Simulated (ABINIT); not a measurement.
# The band structure of MgO

MgO (space group P6₃/mmc, No. 194); a = 3.486 Å and c = 4.178 Å. The bands below were taken from an LDA calculation by ABINIT (a plane-wave cutoff of 1034 eV). Dots are the computed points. Zero is the top of the valence band.

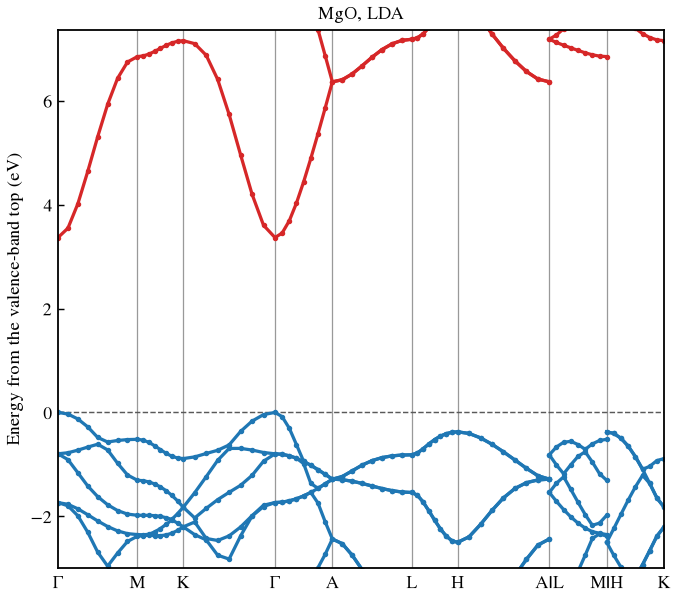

Both band edges lie at Γ on this path. The smallest gap on the path, 3.37 eV, is a vertical one to within 0.01 eV. LDA as a rule gives too small a gap, so the measured one is probably larger. MgO normally takes another structure (Fm3̄m).

| point | highest filled (eV) | lowest empty (eV) | difference (eV) |
| --- | --- | --- | --- |
| Γ | 0.00 | 3.37 | 3.37 |
| M | −0.52 | 6.85 | 7.37 |
| K | −0.89 | 7.16 | 8.05 |
| A | −1.29 | 6.36 | 7.65 |
| L | −0.82 | 7.18 | 8.00 |
| H | −0.37 | 8.01 | 8.38 |

Some of these levels lie outside the frame of the plot.

Wall times in the study that this comes from, which may hold more runs than are used here (ABINIT, LDA, MgO, 4 atoms, cutoff 38 Ha), all on 4 MPI ranks of Arm Neoverse V1, shared host:

| run | k-mesh | wall time |
| --- | --- | --- |
| SCF | 6×6×6 | 20 s |
| bands | – | 24 s |

Each time is that of one step. Some steps read the files of earlier runs, which need not all be listed here.
